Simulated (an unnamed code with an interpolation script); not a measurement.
# What G₀W₀ does to the density of states of La₂O₃

La₂O₃, trigonal, space group P3̄m1 (No. 164), with a = 3.931 Å and c = 6.112 Å. LDA levels and G₀W₀ quasiparticle levels, both computed with an electronic-structure code and interpolated to a dense mesh through Wannier functions; each level is drawn as a Gaussian (σ = 0.21 eV), and only the bands next to the gap are shown, the empty ones as far up as the interpolation can be trusted.

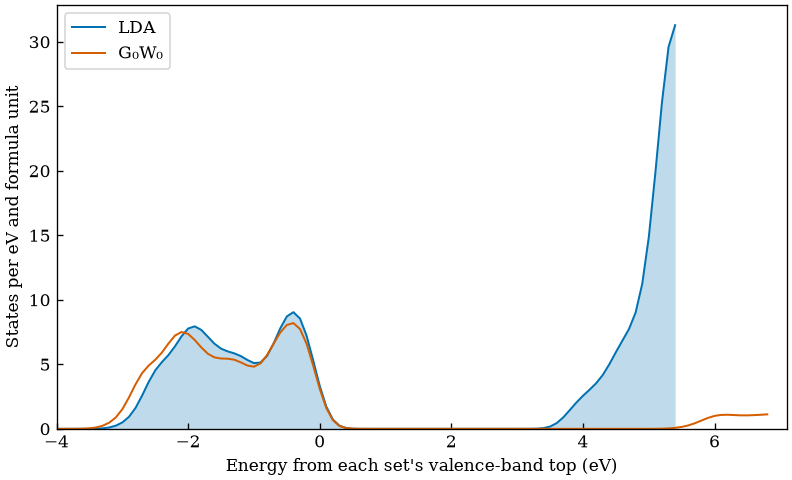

The quasiparticle correction widens the gap from 3.73 to 5.46 eV. The filled bands in the plot are 3.05 eV wide in LDA and 3.26 eV in G₀W₀. With larger bases and denser meshes the G₀W₀ gap would still shift a little. It also depends on the LDA levels that it starts from.

Measured cost of this study's runs, whether or not they are used above (LDA, La2O3, 5 atoms, k-mesh 6×6×4, cutoff 420 eV), all on 1 × NVIDIA H100 80GB HBM3 (shared by up to 6 runs) with 3 threads of AMD EPYC 7R13 (Zen 3), shared host:

| run | empty bands | screening cutoff | frequencies | wall time |
| --- | --- | --- | --- | --- |
| SCF and Wannier overlaps | – | – | – | 1.8 min |
| G0W0 | 375 | 160 eV | contour deformation | 68 s |
